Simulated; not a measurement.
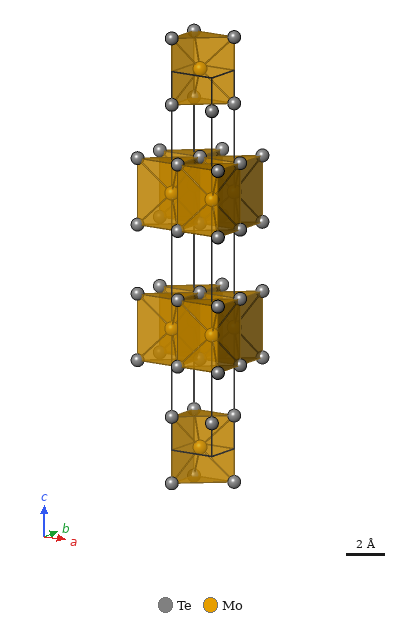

*The structure as given in the input (polyhedral view of the cell of the calculation, seen slightly off an axis; polyhedra are completed across the faces of the cell).*

MoTe2: geometry relaxation (part 1 of 2)

MoTe2 (9 atoms in the cell), computed with DFT LDA+D3(BJ), scalar-relativistic, plane waves, PAW, PAW set soft_1, no spin polarisation.

The structure derives from a Materials Project entry.

Input:
```yaml
crystal:
  lattice:
    - [3.4122563216, 0.0, 0.0]
    - [-1.7061281608, 2.9551006587, 0.0]
    - [0.0, 0.0, 20.5903753493]
  atoms:
    - { symbol: Te, position: [0.0, 0.0, 0.9123215355] }
    - { symbol: Te, position: [0.3333333333, 0.6666666667, 0.5914128308] }
    - { symbol: Te, position: [0.3333333333, 0.6666666667, 0.2331556888] }
    - { symbol: Te, position: [0.3333333333, 0.6666666667, 0.7668443112] }
    - { symbol: Te, position: [0.3333333333, 0.6666666667, 0.4085871692] }
    - { symbol: Te, position: [0.0, 0.0, 0.0876784645] }
    - { symbol: Mo, position: [0.0, 0.0, 0.6790683637] }
    - { symbol: Mo, position: [0.0, 0.0, 0.3209316363] }
    - { symbol: Mo, position: [0.3333333333, 0.6666666667, 0.0] }
basis:
  ecutwfc: 420
kpoints:
  mp_grid: { grid: [12, 12, 2] }
hamiltonian:
  xc: lda
  pseudopotentials: { kind: paw, paw: { folder: soft_1 } }
  dispersion: d3bj
scf:
  occupations: { method: gaussian, width: 0.02 }
output:
  forces: true
  stress: true
  eigenvalues: true
  write_density: true
  write_potential: true
  elf: true
  volumetric_format: npy
relax:
  adjacent_minimum: "off"
  f_tol: 0.005
  max_steps: 80
  cell: { stress_tol: 0.05 }
```

Command:
```bash
dft run input.yaml --threads 4 --pin off --max-ram 8192MiB --backend cpu --events-out ev --progress --plain --runs-dir out
```

Output:
```
Warning: [file] the record states the generating functional pbe (its physics header spells it `PBE`), which answers neither for hamiltonian.xc's functional nor for the lda family's — results may be inconsistent (PPs are generated against a specific XC)
Warning: [file] the record states the generating functional pbe (its physics header spells it `PBE`), which answers neither for hamiltonian.xc's functional nor for the lda family's — results may be inconsistent (PPs are generated against a specific XC)
Warning: the engine holds no damping parameters fitted to this dispersion correction and functional, so the run takes those fitted to pbe (hamiltonian.dispersion, under Limitations)
Engine: dft, aarch64-unknown-linux-gnu
Pseudopotentials: kind: paw
Pseudopotential: Te, paw, valence charge 16, recommended cutoff 420 eV (normal), [file]
Pseudopotential: Mo, paw, valence charge 14, recommended cutoff 420 eV (normal), [file]
Functional definition: SPW92
  exchange = slater_x
  correlation = pw_c
Crystal: 9 atoms, lattice volume = 207.624 Å³
Basis set: ecut = 420 eV, 4077 PW (Γ)
Bands: 83, of which v1, the nominal top of the filled ones, is band 69 counted from 1 (68 counted from 0)
Symmetry: 12 space group operations
Space group: P-6m2 (ITA 187), of the structure as read, at distance tolerance 5.9e-5 Å
k-points: 38 of 288 (time reversal used)
Non-local potential: Te, projectors of the file, l = 0: 2, l = 1: 2, l = 2: 2, l = 3: 1
Non-local potential: Mo, projectors of the file, l = 0: 3, l = 1: 2, l = 2: 2, l = 3: 1
PAW form: soft (Blöchl's): semilocal exchange-correlation on the pseudo side does not see the compensation charge
PAW frozen core: Te, regenerated for the run's functional, and the local potential with it (the file was generated under x = pbe(κ = 0.804, μ = 0.2195149727645171), c = pbe(β = 0.06672455060314922))
PAW frozen core: Mo, regenerated for the run's functional, and the local potential with it (the file was generated under x = pbe(κ = 0.804, μ = 0.2195149727645171), c = pbe(β = 0.06672455060314922))
PAW one-centre angular grid: Te, 590 points (default); XC on 64 Gauss nodes
PAW one-centre angular grid: Mo, 590 points (default); XC on 64 Gauss nodes
Initial density: superposition of atomic densities (chi_scale 0.1, normalization cell, long waves kept (reshape's long-wave potential 0.02 eV rms))
Initial wavefunctions: pseudopotential atomic-orbital guess
Functional: x = slater, c = lda
SCF iter   1: F=—  HF=-55502.202065 eV  |F-HF|=—  |Δ(HF+E_count)|=         —  Δρ=5.45e-2  dr2=8.26e0  ethr=3.10e-3  ⟨swp⟩=6.6  Hψ=12006  notcnv=0  defer=5
preconditioner: auto → Resta (q_TF=auto, 2.549 Å⁻¹)  ε∞=6.6  [insulator: Δε(μ)=0.553 eV  Ē_g=8.003 eV  σ=0.020 eV  W_gap=1.00  n_scr=70 (ndim 8)  ℏωp=18.9 eV  f_vac=0.023  D(μ)=0.00/eV (n_scr^D=0)  ε∞_Penn≈6.6]
SCF iter   2: F=—  HF=-55500.433419 eV  |F-HF|=—  |Δ(HF+E_count)|=    1.77e0  Δρ=2.03e-2  dr2=3.08e0  ethr=3.10e-3  ⟨swp⟩=2.9  Hψ=5547  notcnv=0  defer=225
SCF iter   3: F=—  HF=-55500.030767 eV  |F-HF|=—  |Δ(HF+E_count)|=   4.03e-1  Δρ=1.34e-2  dr2=5.30e-1  ethr=2.23e-3  ⟨swp⟩=2.3  Hψ=3822  notcnv=0  defer=225
SCF iter   4: F=—  HF=-55499.880983 eV  |F-HF|=—  |Δ(HF+E_count)|=   1.50e-1  Δρ=3.64e-3  dr2=5.50e-2  ethr=3.84e-4  ⟨swp⟩=2.1  Hψ=4362  notcnv=0  defer=224
SCF iter   5: F=—  HF=-55499.867186 eV  |F-HF|=—  |Δ(HF+E_count)|=   1.38e-2  Δρ=8.35e-4  dr2=3.55e-3  ethr=3.99e-5  ⟨swp⟩=2.5  Hψ=4151  notcnv=0  defer=224
SCF iter   6: F=—  HF=-55499.867083 eV  |F-HF|=—  |Δ(HF+E_count)|=   1.03e-4  Δρ=6.48e-4  dr2=3.52e-3  ethr=2.57e-6  ⟨swp⟩=2.1  Hψ=4206  notcnv=0  defer=222
SCF iter   7: F=—  HF=-55499.866789 eV  |F-HF|=—  |Δ(HF+E_count)|=   2.94e-4  Δρ=1.66e-4  dr2=3.26e-4  ethr=2.55e-6  ⟨swp⟩=1.9  Hψ=3515  notcnv=0  defer=222
SCF iter   8: F=—  HF=-55499.866785 eV  |F-HF|=—  |Δ(HF+E_count)|=   3.57e-6  Δρ=7.94e-5  dr2=4.47e-5  ethr=2.36e-7  ⟨swp⟩=2.1  Hψ=3387  notcnv=0  defer=220
SCF iter   9: F=—  HF=-55499.866750 eV  |F-HF|=—  |Δ(HF+E_count)|=   3.51e-5  Δρ=2.89e-5  dr2=2.61e-6  ethr=3.24e-8  ⟨swp⟩=1.6  Hψ=3234  notcnv=0  defer=220
SCF iter  10: F=—  HF=-55499.866751 eV  |F-HF|=—  |Δ(HF+E_count)|=   7.43e-7  Δρ=7.03e-6  dr2=1.88e-7  ethr=1.89e-9  ⟨swp⟩=2.0  Hψ=3858  notcnv=0  defer=220
SCF iter  11: F=-55499.866751 eV  HF=-55499.866751 eV  |F-HF|=2.74e-8  |Δ(HF+E_count)|=   4.39e-8  Δρ=2.90e-6  dr2=4.18e-8  ethr=7.25e-11  ⟨swp⟩=16.3  Hψ=22128  notcnv=0
SCF 1 converged in 11 iterations: F = -55499.866751 eV  dr2 = 4.18e-8
  greatest PAW one-centre occupation: 0.999 electrons in one spin orbital (limit 2), on the Te atom at site 5 (counted from 0), in its partial waves of l = 2
relax step   1: F+E_penalty+E_count = -55499.86675110 eV  Δ(F+E_penalty+E_count) = +0.000e0 eV  max|allowed force component| = 4.848e-3 eV/Å  Δτ_max = 0.0000 Å  P = -0.010 GPa  Ω = 207.624 Å³  (11 SCF iters, dr2 threshold 1.00e-7 eV, accepted)
Crystal: 9 atoms, lattice volume = 207.647 Å³
Initial density: handed on by an earlier stage of this run
Initial wavefunctions: those handed on with the density
iter 1 solved again at ethr=2.11e-7 eV; its pass at ethr=3.10e-3 eV (dr2=2.91e-4 eV) is discarded
SCF iter   1: F=—  HF=-55499.866738 eV  |F-HF|=—  |Δ(HF+E_count)|=         —  Δρ=3.91e-4  dr2=2.93e-4  ethr=2.11e-7  ⟨swp⟩=3.1  Hψ=13701  notcnv=0
preconditioner: auto → Resta (q_TF=auto, 2.549 Å⁻¹)  ε∞=7.2  [insulator: Δε(μ)=0.440 eV  Ē_g=7.616 eV  σ=0.020 eV  W_gap=1.00  n_scr=70 (ndim 8)  ℏωp=18.9 eV  f_vac=0.031  D(μ)=0.00/eV (n_scr^D=0)  ε∞_Penn≈7.2]
SCF iter   2: F=—  HF=-55499.866679 eV  |F-HF|=—  |Δ(HF+E_count)|=   5.94e-5  Δρ=2.13e-4  dr2=7.35e-5  ethr=2.11e-7  ⟨swp⟩=1.1  Hψ=3157  notcnv=0
SCF iter   3: F=—  HF=-55499.866660 eV  |F-HF|=—  |Δ(HF+E_count)|=   1.90e-5  Δρ=8.45e-5  dr2=3.88e-5  ethr=5.32e-8  ⟨swp⟩=2.0  Hψ=3752  notcnv=0
SCF iter   4: F=—  HF=-55499.866650 eV  |F-HF|=—  |Δ(HF+E_count)|=   9.82e-6  Δρ=3.04e-5  dr2=5.66e-6  ethr=2.81e-8  ⟨swp⟩=2.0  Hψ=3472  notcnv=0
SCF iter   5: F=—  HF=-55499.866616 eV  |F-HF|=—  |Δ(HF+E_count)|=   3.37e-5  Δρ=1.15e-5  dr2=7.62e-7  ethr=4.10e-9  ⟨swp⟩=2.0  Hψ=4434  notcnv=0
SCF iter   6: F=—  HF=-55499.866616 eV  |F-HF|=—  |Δ(HF+E_count)|=   5.68e-8  Δρ=5.03e-6  dr2=1.39e-7  ethr=5.52e-10  ⟨swp⟩=2.0  Hψ=3447  notcnv=0
SCF iter   7: F=—  HF=-55499.866616 eV  |F-HF|=—  |Δ(HF+E_count)|=   4.70e-9  Δρ=3.16e-6  dr2=6.97e-8  ethr=1.01e-10  ⟨swp⟩=2.0  Hψ=4097  notcnv=0
SCF iter   8: F=-55499.866616 eV  HF=-55499.866616 eV  |F-HF|=2.16e-9  |Δ(HF+E_count)|=   4.82e-9  Δρ=8.75e-7  dr2=4.31e-9  ethr=8.28e-12  ⟨swp⟩=7.5  Hψ=17560  notcnv=0
SCF 2 converged in 8 iterations: F = -55499.866616 eV  dr2 = 4.31e-9
  greatest PAW one-centre occupation: 0.999 electrons in one spin orbital (limit 2), on the Te atom at site 0 (counted from 0), in its partial waves of l = 2
relax step   2: F+E_penalty+E_count = -55499.86661621 eV  Δ(F+E_penalty+E_count) = +1.349e-4 eV  max|allowed force component| = 1.106e-2 eV/Å  Δτ_max = 0.0048 Å  P = -0.004 GPa  Ω = 207.647 Å³  energy of the carried Pulay correction = -4.879e-6 eV  (8 SCF iters, dr2 threshold 1.14e-8 eV, rejected (line search))
Crystal: 9 atoms, lattice volume = 207.575 Å³
iter 1 solved again at ethr=2.22e-7 eV; its pass at ethr=3.10e-3 eV (dr2=3.07e-4 eV) is discarded
SCF iter   1: F=—  HF=-55499.866912 eV  |F-HF|=—  |Δ(HF+E_count)|=         —  Δρ=4.16e-4  dr2=3.13e-4  ethr=2.22e-7  ⟨swp⟩=3.1  Hψ=13503  notcnv=0
preconditioner: auto → Resta (q_TF=auto, 2.549 Å⁻¹)  ε∞=7.2  [insulator: Δε(μ)=0.440 eV  Ē_g=7.618 eV  σ=0.020 eV  W_gap=1.00  n_scr=70 (ndim 8)  ℏωp=18.9 eV  f_vac=0.031  D(μ)=0.00/eV (n_scr^D=0)  ε∞_Penn≈7.2]
SCF iter   2: F=—  HF=-55499.866851 eV  |F-HF|=—  |Δ(HF+E_count)|=   6.07e-5  Δρ=2.26e-4  dr2=7.66e-5  ethr=2.22e-7  ⟨swp⟩=1.1  Hψ=3159  notcnv=0
SCF iter   3: F=—  HF=-55499.866833 eV  |F-HF|=—  |Δ(HF+E_count)|=   1.84e-5  Δρ=7.91e-5  dr2=3.58e-5  ethr=5.55e-8  ⟨swp⟩=2.0  Hψ=4078  notcnv=0
SCF iter   4: F=—  HF=-55499.866826 eV  |F-HF|=—  |Δ(HF+E_count)|=   6.78e-6  Δρ=2.87e-5  dr2=5.47e-6  ethr=2.60e-8  ⟨swp⟩=1.9  Hψ=3295  notcnv=0
SCF iter   5: F=—  HF=-55499.866787 eV  |F-HF|=—  |Δ(HF+E_count)|=   3.86e-5  Δρ=1.12e-5  dr2=7.19e-7  ethr=3.96e-9  ⟨swp⟩=2.0  Hψ=4278  notcnv=0
SCF iter   6: F=—  HF=-55499.866787 eV  |F-HF|=—  |Δ(HF+E_count)|=   6.37e-8  Δρ=3.86e-6  dr2=7.70e-8  ethr=5.21e-10  ⟨swp⟩=1.8  Hψ=3315  notcnv=0
SCF iter   7: F=—  HF=-55499.866787 eV  |F-HF|=—  |Δ(HF+E_count)|=   1.97e-9  Δρ=3.30e-6  dr2=7.18e-8  ethr=5.58e-11  ⟨swp⟩=2.0  Hψ=4147  notcnv=0
SCF iter   8: F=—  HF=-55499.866787 eV  |F-HF|=—  |Δ(HF+E_count)|=   7.19e-9  Δρ=7.32e-7  dr2=1.70e-9  ethr=5.20e-11  ⟨swp⟩=2.0  Hψ=3361  notcnv=0
SCF iter   9: F=-55499.866787 eV  HF=-55499.866787 eV  |F-HF|=1.46e-11  |Δ(HF+E_count)|=  2.76e-10  Δρ=1.51e-7  dr2=7.23e-11  ethr=1.00e-12  ⟨swp⟩=5.6  Hψ=16173  notcnv=0
SCF 3 converged in 9 iterations: F = -55499.866787 eV  dr2 = 7.23e-11
relax step   3: F+E_penalty+E_count = -55499.86678742 eV  Δ(F+E_penalty+E_count) = -3.632e-5 eV  max|allowed force component| = 2.489e-3 eV/Å  Δτ_max = 0.0011 Å  P = +0.003 GPa  Ω = 207.575 Å³  energy of the carried Pulay correction = +1.609e-5 eV  (9 SCF iters, accepted)
Initial wavefunctions: pseudopotential atomic-orbital guess (no wavefunctions were taken with the density)
iter 1 solved again at ethr=3.58e-7 eV; its pass at ethr=3.10e-3 eV (dr2=4.93e-4 eV) is discarded
SCF iter   1: F=—  HF=-55499.866824 eV  |F-HF|=—  |Δ(HF+E_count)|=         —  Δρ=3.43e-6  dr2=1.22e-9  ethr=3.58e-7  ⟨swp⟩=3.5  Hψ=20622  notcnv=0
eigensolver tolerance schedule: the retry pair's looser diagonalisation over-reported the residual by 403380.48 of it (diagonalisation noise at an unbounded share of the residual, at the tolerance the schedule requests for it); recorded, not acted on — ethr = c·dr2/N_el stays at c = 1.0e-1
SCF iter   2: F=—  HF=-55499.866783 eV  |F-HF|=—  |Δ(HF+E_count)|=   4.09e-5  Δρ=1.77e-6  dr2=5.71e-10  ethr=1.00e-12  ⟨swp⟩=4.1  Hψ=9429  notcnv=0
SCF iter   3: F=—  HF=-55499.866783 eV  |F-HF|=—  |Δ(HF+E_count)|=   3.42e-9  Δρ=9.12e-7  dr2=1.41e-10  ethr=1.00e-12  ⟨swp⟩=1.5  Hψ=3181  notcnv=0
SCF iter   4: F=-55499.866783 eV  HF=-55499.866783 eV  |F-HF|=1.53e-10  |Δ(HF+E_count)|=   1.11e-9  Δρ=3.32e-7  dr2=2.99e-11  ethr=1.00e-12  ⟨swp⟩=7.5  Hψ=14286  notcnv=0
SCF 4 converged in 4 iterations: F = -55499.866783 eV  dr2 = 2.99e-11
relax step   4: F+E_penalty+E_count = -55499.86678327 eV  Δ(F+E_penalty+E_count) = +4.152e-6 eV  max|allowed force component| = 2.488e-3 eV/Å  Δτ_max = 0.0000 Å  P = +0.003 GPa  Ω = 207.575 Å³  stress off target by 1.41e-2 GPa  SCF on the basis re-selected at this cell (its energy is not comparable with the rows above)  (4 SCF iters)
```

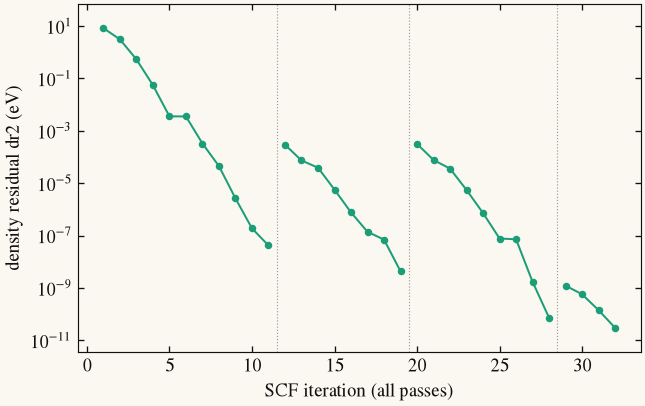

*Convergence of the self-consistent field: density residual dr2 against the SCF iteration. The dotted lines part the SCF passes of the relaxation: geometry steps, rejected trials and re-solves on a re-selected basis.*

The passes take 11, 8, 9 and 4 iterations.

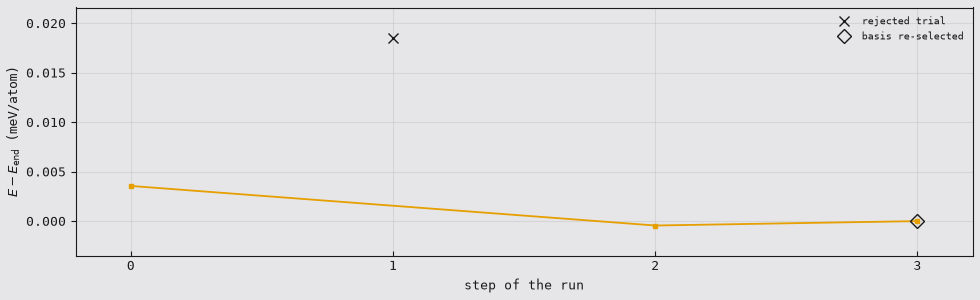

*Progress of the relaxation, step by step (the first geometry is step 0 here and step 1 in the log).*

Over 2 geometry steps the energy falls by next to nothing (0.0 meV per atom). Largest force component: 0.0048 eV/Å at the start, 0.0025 eV/Å at the end. Pressure: −0.01 GPa at the start and 0.00 GPa at the end. The line search rejected the trial step at point 1 (counted from 0) and went back. The atoms keep their places relative to the cell (all moves are under 0.005 Å). The space group stays P-6m2 (No. 187). A last SCF at the same geometry on a re-selected plane-wave basis shifts the energy by +0.0 meV per atom.

```
basis re-selected at this cell: Δ(F+E_penalty+E_count) = +4.152e-6 eV, ΔP = -0.000 GPa vs the last step (what re-selecting the basis moved, of the pressure what is left beyond the Pulay correction that the steps carried, after the strain that the cell walked since its last selection, with what the two solves' SCF thresholds leave and, on support functions, any second-order correction that the steps lacked; it is no measure of the basis error at this ecutwfc). This SCF's stress stands 1.41e-2 GPa from its target on what of the cell is left free (relax.cell.stress_tol is 5.00e-2 GPa) and its largest allowed force component is 2.49e-3 eV/Å (relax.f_tol is 5.00e-3 eV/Å): within both
SCF converged after 4 iterations
Free energy (F): -55499.866783 eV
Harris-Foulkes:  -55499.866783 eV  (|F-HF|=1.53e-10)
Internal energy: -55499.866783 eV  (E = F + TS)
E sigma→0 (E₀):  -55499.866783 eV
Fermi energy:    14.015347 eV
--- Per-component energies (eV) ---
  E_band       = -1565.408071
  E_kinetic    = 2328.532712
  E_local      = -13209.027583  (includes V_loc(G=0)·N_el)
  E_nonlocal   = 898.622000
  E_hartree    = 6296.013970
  E_xc         = -1265.782779
  E_vxc        = -1284.226346  (∫ρ·V_xc dr)
  E_paw        = -36419.969240  (= ΣΔE_a)
  E_vpaw       = -2891.337300  (= ΣTr[D̂ρ^β])
  E_aug_tail   = 0.000578  (compensation charges beyond the density's cutoff)
  E_ewald      = -14128.502499
  E_disp       = -5.244241  (pairwise vdW)
  E_core_change = 5.490300  (= ΣΔE_core)
  E_smearing   = -0.000000  (= −TS)
  E_closure    = 0.000000  (closes the sum)
  Σ components = -55499.866783   (vs F -55499.866783, Δ=0.00e0)
--- Forces (eV/Å), atoms counted from 1 ---
  atom   1  Te     0.00000000     0.00000000     0.00248770
  atom   2  Te    -0.00000000    -0.00000000    -0.00183917
  atom   3  Te    -0.00000000    -0.00000000     0.00169117
  atom   4  Te    -0.00000000    -0.00000000    -0.00169117
  atom   5  Te     0.00000000    -0.00000000     0.00183917
  atom   6  Te     0.00000000     0.00000000    -0.00248770
  atom   7  Mo    -0.00000000     0.00000000    -0.00048413
  atom   8  Mo    -0.00000000     0.00000000     0.00048413
  atom   9  Mo    -0.00000000    -0.00000000     0.00000000
  max |Σ_I F_I| component: 4.63e-17 eV/Å
--- Stress (GPa, compression-positive) ---
       -0.001873       0.000000       0.000000
        0.000000      -0.001873       0.000000
        0.000000       0.000000       0.014097
  P = ⅓ Tr σ = 0.0035 GPa (0.035 kbar)
```

Run time: a run of the LDA+D3(BJ) cell relaxation behind this (9 atoms in its input) took 62 s (wall time) on 4 threads of Arm Neoverse V2, with a peak memory of 0.89 GiB. The host was shared, and the program was a development build.
